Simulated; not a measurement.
# Optical absorption of AgI by LDA, PBEsol and PBE

AgI (space group P6₃mc, No. 186), a = 4.590 Å and c = 7.520 Å. The same cell was run with LDA, PBEsol and PBE on 9 × 9 × 5 k-points with the bands interpolated in between, for independent particles. The plot shows ε₂ for a field along the optic axis.

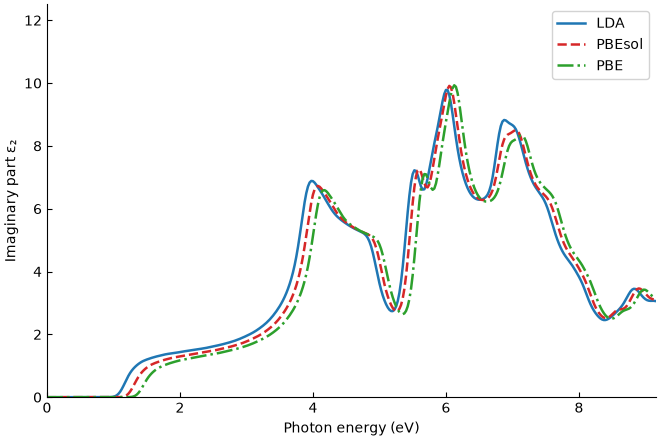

| functional | smallest vertical gap (eV) | ε∞, field along the optic axis |
| --- | --- | --- |
| LDA | 1.09 | 6.19 |
| PBEsol | 1.24 | 5.96 |
| PBE | 1.37 | 5.75 |

PBE opens the widest vertical gap, 1.37 eV, 0.28 eV more than LDA, and has the lowest ε∞. Moved up by 0.15 eV, the curve of LDA stays within 7 % of the tallest peak from that of PBE. Excitons are missing, so measured absorption is stronger near its onset. Local fields are left out. These functionals as a rule give too small a gap, while the missing spin–orbit coupling, sizeable for I, as a rule widens it.

Values given without a source come from calculations.

Wall times of the underlying runs (SCF, optical response and bands, AgI, 4 atoms, k-mesh 6×6×3, cutoff 420 eV, dense mesh 9×9×5), all on 4 threads of Arm Neoverse V1, shared host:

| level | wall time |
| --- | --- |
| PBEsol | 96 s |
| LDA | 97 s |
| PBE | 96 s |
